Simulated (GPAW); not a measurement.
# RbBr with and without local fields

RbBr in the cubic space group Fm3̄m; a = 6.854 Å. The response was computed with LDA in GPAW, in the random-phase approximation with local fields, on a mesh of 12 × 12 × 12 k-points, with Lorentzian lines of 0.20 eV full width, widened afterwards by a Gaussian of 0.32 eV to dampen the ripples of the k-mesh.

The dashed curve comes from the same bands and matrix elements, but takes the inner field as uniform.

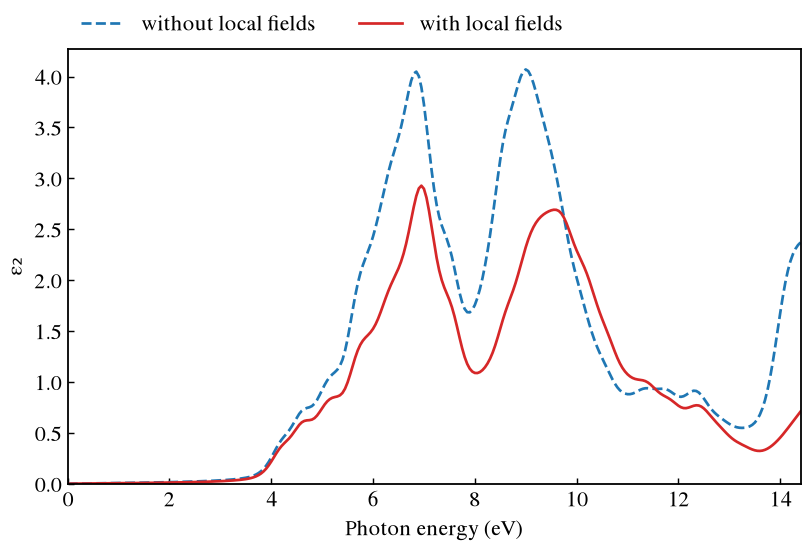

Local fields take the electrons' dielectric constant ε∞ from 2.94 to 2.47, a change of −16.1 %. Over the range shown they shrink the area under ε₂ by 28 %.

Small bumps, above all near the onset, can be left over from the k-mesh. The attraction between electron and hole is left out; it would move strength to lower energies. The gap of LDA is as a rule too small: direct transitions that show just above it here may need more energy in the real crystal.

Wall times in the study that this comes from, which may hold more runs than are used here (GPAW, LDA, RbBr, 2 atoms, cutoff 450 eV), all on 1 thread of Arm Neoverse V1, shared host:

| run | k-mesh | local-field cutoff | wall time |
| --- | --- | --- | --- |
| SCF | 6×6×6 | – | 5.5 s |
| states at fixed density | 12×12×12 | – | 2.4 min |
| dielectric function | 12×12×12 | 60 eV | 22 s |

Each time is that of one step. Some steps read the files of earlier runs, which need not all be listed here.
